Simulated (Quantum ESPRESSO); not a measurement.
Run report: Ir₃Rh₄, workfunction calculation (part 1 of 2)

The run: workfunction calculation of Ir₃Rh₄ (slab, 7 atoms in the cell). Method and program: Kohn-Sham DFT of a periodic cell, PBE, PseudoDojo 0.4.1 SR PBE standard, no spin polarisation (Quantum ESPRESSO 7.5).

The structure derives from a Materials Project entry.

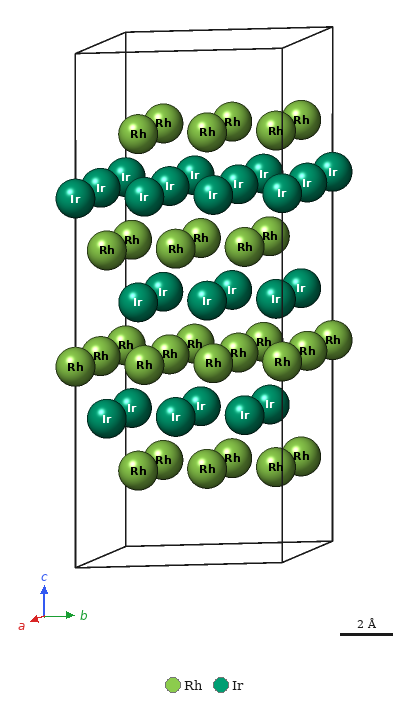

**Figure 1.** The structure (spheres-only view of the 2 × 3 repeat of the cell, with the vacuum cut short, seen slightly off an axis). An atom can appear more than once, as a periodic image.

Summary:

```tsv
quantity	value
outcome	converged
electrons treated	119
free energy	−22149.3909 eV
work function, top face	5.04 eV
work function, bottom face	5.04 eV
Fermi energy	10.772 eV
gap on the k-point mesh	none (metallic)
work function (upper face)	5.04 eV
largest force (length of the vector)	0.337 eV/Å
hardware	2 threads of Intel Xeon @ 2.50GHz (Skylake/Cascade Lake), 189 GiB of memory available, shared host
wall time	3.3 min (CPU time 6.3 min)
peak memory	0.36 GiB
```

The settings depart from the standard set-up of this series, which can bear on the numbers. Notes on the run: negative rho. Spin–orbit coupling is left out, which matters for Ir.

Input file:
```
&CONTROL
  calculation = 'scf'
  prefix = 'pwscf'
  outdir = './tmp'
  pseudo_dir = './pseudo'
  tprnfor = .true.
  disk_io = 'low'
/
&SYSTEM
  ibrav = 0
  celldm(1) = 8
  nat = 7
  ntyp = 2
  ecutwfc = 44
  nbnd = 76
  occupations = 'smearing'
  smearing = 'fd'
  degauss = 0.00367493
/
&ELECTRONS
  conv_thr = 7d-09
  electron_maxstep = 150
  mixing_beta = 0.3
  mixing_mode = 'local-TF'
/
ATOMIC_SPECIES
Rh   102.9055 Rh.upf
Ir   192.2170 Ir.upf
CELL_PARAMETERS alat
  0.6398731169407  -0.0000000000000   0.0000000000000
 -0.3199365584619   0.5541463744645   0.0000000000000
  0.0000000000000   0.0000000000000   6.6740340062516
ATOMIC_POSITIONS crystal
Rh     0.3333333333    0.6666666667    0.2654493879
Ir     0.6666666667    0.3333333333    0.3436329253
Rh     0.0000000000    0.0000000000    0.4218164626
Ir     0.3333333333    0.6666666667    0.5000000000
Rh     0.6666666666    0.3333333333    0.5781835374
Ir     0.0000000000    0.0000000000    0.6563670747
Rh     0.3333333333    0.6666666666    0.7345506121
K_POINTS automatic
9 9 1 0 0 0
```

File pp_density.in:
```
&INPUTPP
  prefix = 'pwscf'
  outdir = './tmp'
  filplot = 'density.dat'
  plot_num = 0
/
&PLOT
  nfile = 1
  filepp(1) = 'density.dat'
  iflag = 3
  output_format = 6
  fileout = 'density.cube'
/
```

File pp_potential.in:
```
&INPUTPP
  prefix = 'pwscf'
  outdir = './tmp'
  filplot = 'potential.dat'
  plot_num = 11
/
&PLOT
  nfile = 1
  filepp(1) = 'potential.dat'
  iflag = 3
  output_format = 6
  fileout = 'potential.cube'
/
```

File pp_elf.in:
```
&INPUTPP
  prefix = 'pwscf'
  outdir = './tmp'
  filplot = 'elf.dat'
  plot_num = 8
/
&PLOT
  nfile = 1
  filepp(1) = 'elf.dat'
  iflag = 3
  output_format = 6
  fileout = 'elf.cube'
/
```

Launched with:
```bash
OMP_NUM_THREADS=1 mpirun -n 2 pw.x -nk 2 -in pw.in > pw.out
OMP_NUM_THREADS=1 mpirun -n 1 pp.x -in pp_density.in > pp_density.out
OMP_NUM_THREADS=1 mpirun -n 1 pp.x -in pp_potential.in > pp_potential.out
OMP_NUM_THREADS=1 mpirun -n 1 pp.x -in pp_elf.in > pp_elf.out
```

The program's output:
```
This program is part of the open-source Quantum ESPRESSO suite
     for quantum simulation of materials; please cite
         "P. Giannozzi et al., J. Phys.:Condens. Matter 21 395502 (2009);
         "P. Giannozzi et al., J. Phys.:Condens. Matter 29 465901 (2017);
         "P. Giannozzi et al., J. Chem. Phys. 152 154105 (2020);
          URL
     in publications or presentations arising from this work. More details at

     Message from routine setup:
     using ibrav=0 with symmetry is DISCOURAGED, use correct ibrav instead

     K-points division:     npool     =       2
     Subspace diagonalization in iterative solution of the eigenvalue problem:
     a serial algorithm will be used

     G-vector sticks info
     --------------------
     sticks:   dense  smooth     PW     G-vecs:    dense   smooth      PW
     Sum         313     313     97                47745    47745    8371

     Using Slab Decomposition

     bravais-lattice index     =            0
     lattice parameter (alat)  =       8.0000  a.u.
     unit-cell volume          =    1211.6487 (a.u.)^3
     number of atoms/cell      =            7
     number of atomic types    =            2
     number of electrons       =       119.00
     number of Kohn-Sham states=           76
     kinetic-energy cutoff     =      44.0000  Ry
     charge density cutoff     =     176.0000  Ry
     scf convergence threshold =      7.0E-09
     mixing beta               =       0.3000
     number of iterations used =            8  local-TF  mixing
     Exchange-correlation= PBE
                           (   1   4   3   4   0   0   0)

     celldm(1)=   8.000000  celldm(2)=   0.000000  celldm(3)=   0.000000
     celldm(4)=   0.000000  celldm(5)=   0.000000  celldm(6)=   0.000000

     crystal axes: (cart. coord. in units of alat)
               a(1) = (   0.639873  -0.000000   0.000000 )
               a(2) = (  -0.319937   0.554146   0.000000 )
               a(3) = (   0.000000   0.000000   6.674034 )

     reciprocal axes: (cart. coord. in units 2 pi/alat)
               b(1) = (  1.562810  0.902289 -0.000000 )
               b(2) = (  0.000000  1.804577 -0.000000 )
               b(3) = ( -0.000000 -0.000000  0.149834 )

     PseudoPot. # 1 for Rh read from file:
     Rh.upf
     Pseudo is Norm-conserving + core correction, Zval = 17.0
     Generated using ONCVPSP code by D. R. Hamann
     Using radial grid of 1568 points,  6 beta functions with:
                l(1) =   0
                l(2) =   0
                l(3) =   1
                l(4) =   1
                l(5) =   2
                l(6) =   2

     PseudoPot. # 2 for Ir read from file:
     Ir.upf
     Pseudo is Norm-conserving + core correction, Zval = 17.0
     Generated using ONCVPSP code by D. R. Hamann
     Using radial grid of 1310 points,  8 beta functions with:
                l(1) =   0
                l(2) =   0
                l(3) =   1
                l(4) =   1
                l(5) =   2
                l(6) =   2
                l(7) =   3
                l(8) =   3

     atomic species   valence    mass     pseudopotential
     Rh               17.00   102.90550     Rh( 1.00)
     Ir               17.00   192.21700     Ir( 1.00)

     12 Sym. Ops., with inversion, found ( 6 have fractional translation)

   Cartesian axes

     site n.     atom                  positions (alat units)
         1        Rh     tau(   1) = (  -0.0000000   0.3694309   1.7716182  )
         2        Ir     tau(   2) = (   0.3199366   0.1847155   2.2934178  )
         3        Rh     tau(   3) = (   0.0000000   0.0000000   2.8152174  )
         4        Ir     tau(   4) = (  -0.0000000   0.3694309   3.3370170  )
         5        Rh     tau(   5) = (   0.3199366   0.1847155   3.8588166  )
         6        Ir     tau(   6) = (   0.0000000   0.0000000   4.3806162  )
         7        Rh     tau(   7) = (   0.0000000   0.3694309   4.9024158  )

     number of k points=    12  Fermi-Dirac smearing, width (Ry)=  0.0037
                       cart. coord. in units 2pi/alat
        k(    1) = (   0.0000000   0.0000000   0.0000000), wk =   0.0246914
        k(    2) = (   0.0000000   0.2005086   0.0000000), wk =   0.1481481
        k(    3) = (   0.0000000   0.4010172   0.0000000), wk =   0.1481481
        k(    4) = (   0.0000000   0.6015258   0.0000000), wk =   0.1481481
        k(    5) = (   0.0000000   0.8020344   0.0000000), wk =   0.1481481
        k(    6) = (   0.1736455   0.3007629   0.0000000), wk =   0.1481481
        k(    7) = (   0.1736455   0.5012715   0.0000000), wk =   0.2962963
        k(    8) = (   0.1736455   0.7017801   0.0000000), wk =   0.2962963
        k(    9) = (   0.1736455   0.9022887   0.0000000), wk =   0.1481481
        k(   10) = (   0.3472911   0.6015258   0.0000000), wk =   0.1481481
        k(   11) = (   0.3472911   0.8020344   0.0000000), wk =   0.2962963
        k(   12) = (   0.5209366   0.9022887   0.0000000), wk =   0.0493827

     Dense  grid:    47745 G-vectors     FFT dimensions: (  24,  24, 225)

     Initial potential from superposition of free atoms

     starting charge     118.9970, renormalised to     119.0000

     negative rho (up, down):  1.795E-03 0.000E+00
     Starting wfcs are   70 randomized atomic wfcs +    6 random wfcs

     Self-consistent Calculation

     iteration #  1     ecut=    44.00 Ry     beta= 0.30
     Davidson diagonalization with overlap
     ethr =  1.00E-02,  avg # of iterations =  6.6

     negative rho (up, down):  7.267E-04 0.000E+00

     total energy              =   -1627.93286779 Ry
     estimated scf accuracy    <       3.85658122 Ry

     iteration #  2     ecut=    44.00 Ry     beta= 0.30
     Davidson diagonalization with overlap
     ethr =  3.24E-03,  avg # of iterations =  1.0

     negative rho (up, down):  9.672E-05 0.000E+00

     total energy              =   -1627.94614823 Ry
     estimated scf accuracy    <       0.49504885 Ry

     iteration #  3     ecut=    44.00 Ry     beta= 0.30
     Davidson diagonalization with overlap
     ethr =  4.16E-04,  avg # of iterations =  1.5

     negative rho (up, down):  4.606E-06 0.000E+00

     total energy              =   -1627.95589217 Ry
     estimated scf accuracy    <       0.10240111 Ry

     iteration #  4     ecut=    44.00 Ry     beta= 0.30
     Davidson diagonalization with overlap
     ethr =  8.61E-05,  avg # of iterations =  2.4

     total energy              =   -1627.94540674 Ry
     estimated scf accuracy    <       0.06074971 Ry

     iteration #  5     ecut=    44.00 Ry     beta= 0.30
     Davidson diagonalization with overlap
     ethr =  5.11E-05,  avg # of iterations =  5.1

     total energy              =   -1627.95042093 Ry
     estimated scf accuracy    <       0.00848124 Ry

     iteration #  6     ecut=    44.00 Ry     beta= 0.30
     Davidson diagonalization with overlap
     ethr =  7.13E-06,  avg # of iterations =  5.8

     total energy              =   -1627.94982777 Ry
     estimated scf accuracy    <       0.03703586 Ry

     iteration #  7     ecut=    44.00 Ry     beta= 0.30
     Davidson diagonalization with overlap
     ethr =  7.13E-06,  avg # of iterations =  3.1

     total energy              =   -1627.95010764 Ry
     estimated scf accuracy    <       0.01405331 Ry

     iteration #  8     ecut=    44.00 Ry     beta= 0.30
     Davidson diagonalization with overlap
     ethr =  7.13E-06,  avg # of iterations =  3.9

     total energy              =   -1627.95011023 Ry
     estimated scf accuracy    <       0.00193439 Ry

     iteration #  9     ecut=    44.00 Ry     beta= 0.30
     Davidson diagonalization with overlap
     ethr =  1.63E-06,  avg # of iterations =  8.4

     total energy              =   -1627.95007862 Ry
     estimated scf accuracy    <       0.00548358 Ry

     iteration # 10     ecut=    44.00 Ry     beta= 0.30
     Davidson diagonalization with overlap
     ethr =  1.63E-06,  avg # of iterations =  2.5

     negative rho (up, down):  8.940E-06 0.000E+00

     total energy              =   -1627.95012092 Ry
     estimated scf accuracy    <       0.00079650 Ry

     iteration # 11     ecut=    44.00 Ry     beta= 0.30
     Davidson diagonalization with overlap
     ethr =  6.69E-07,  avg # of iterations =  4.1

     negative rho (up, down):  1.469E-03 0.000E+00

     total energy              =   -1627.95018282 Ry
     estimated scf accuracy    <       0.00031723 Ry

     iteration # 12     ecut=    44.00 Ry     beta= 0.30
     Davidson diagonalization with overlap
     ethr =  2.67E-07,  avg # of iterations =  5.7

     negative rho (up, down):  5.432E-04 0.000E+00

     total energy              =   -1627.95018652 Ry
     estimated scf accuracy    <       0.00014574 Ry

     iteration # 13     ecut=    44.00 Ry     beta= 0.30
     Davidson diagonalization with overlap
     ethr =  1.22E-07,  avg # of iterations =  2.8

     negative rho (up, down):  1.343E-04 0.000E+00

     total energy              =   -1627.95019512 Ry
     estimated scf accuracy    <       0.00009139 Ry

     iteration # 14     ecut=    44.00 Ry     beta= 0.30
     Davidson diagonalization with overlap
     ethr =  7.68E-08,  avg # of iterations =  7.1

     total energy              =   -1627.95020348 Ry
     estimated scf accuracy    <       0.00000129 Ry

     iteration # 15     ecut=    44.00 Ry     beta= 0.30
     Davidson diagonalization with overlap
     ethr =  1.08E-09,  avg # of iterations =  4.1

     total energy              =   -1627.95020390 Ry
     estimated scf accuracy    <       0.00000011 Ry

     iteration # 16     ecut=    44.00 Ry     beta= 0.30
     Davidson diagonalization with overlap
     ethr =  8.84E-11,  avg # of iterations =  1.9

     total energy              =   -1627.95020412 Ry
     estimated scf accuracy    <       0.00000003 Ry

     iteration # 17     ecut=    44.00 Ry     beta= 0.30
     Davidson diagonalization with overlap
     ethr =  2.70E-11,  avg # of iterations =  2.6

     End of self-consistent calculation

          k = 0.0000 0.0000 0.0000 (  6077 PWs)   bands (ev):

   -82.0611 -82.0579 -81.9601 -68.2329 -68.1957 -67.6821 -67.6528 -38.8689
   -38.8667 -38.7742 -38.5653 -38.5653 -38.5640 -38.5640 -38.4722 -38.4722
   -36.4369 -36.4042 -36.0702 -36.0702 -36.0615 -36.0615 -35.7443 -35.7368
   -35.5988 -35.5988 -35.5961 -35.5961   1.2277   1.6186   2.0720   4.0644
     4.2529   4.8930   4.9398   7.1020   7.1225   7.1938   7.1938   7.3157
     7.3157   7.3722   7.5031   7.5031   7.5588   7.5588   7.6446   7.7518
     7.7518   8.2733   8.2733   8.2759   8.2759   8.3189   9.5429   9.5945
     9.5945   9.6521   9.6521   9.9405   9.9405  10.1059  10.1059  10.7107
    10.7107  11.0329  11.1685  11.1685  11.3057  11.4746  11.4746  15.4147
    15.8387  16.8787  18.3979  19.4842

          k = 0.0000 0.2005 0.0000 (  6045 PWs)   bands (ev):

   -82.0529 -82.0525 -81.9537 -68.1961 -68.1937 -67.6527 -67.6470 -38.8579
   -38.8552 -38.7637 -38.6370 -38.6366 -38.5821 -38.5816 -38.5447 -38.4895
   -36.4279 -36.4006 -36.1213 -36.1201 -36.0797 -36.0789 -35.7339 -35.7332
   -35.6534 -35.6518 -35.6113 -35.6107   1.6940   2.0899   2.5449   4.4244
     4.6040   5.2177   5.2902   6.6174   6.7553   6.8260   7.1283   7.1796
     7.2688   7.4796   7.5184   7.6339   7.6647   7.7677   7.7895   7.8812
     7.9607   8.0252   8.1849   8.2080   8.5250   8.5732   8.6054   9.2065
     9.2316   9.5018   9.6173   9.6576   9.8485   9.9837  10.1250  10.3824
    10.7352  10.8692  11.2030  11.4982  11.8703  12.8265  13.4492  15.7614
    16.2066  17.2025  18.7156  19.5131

          k = 0.0000 0.4010 0.0000 (  6013 PWs)   bands (ev):
```
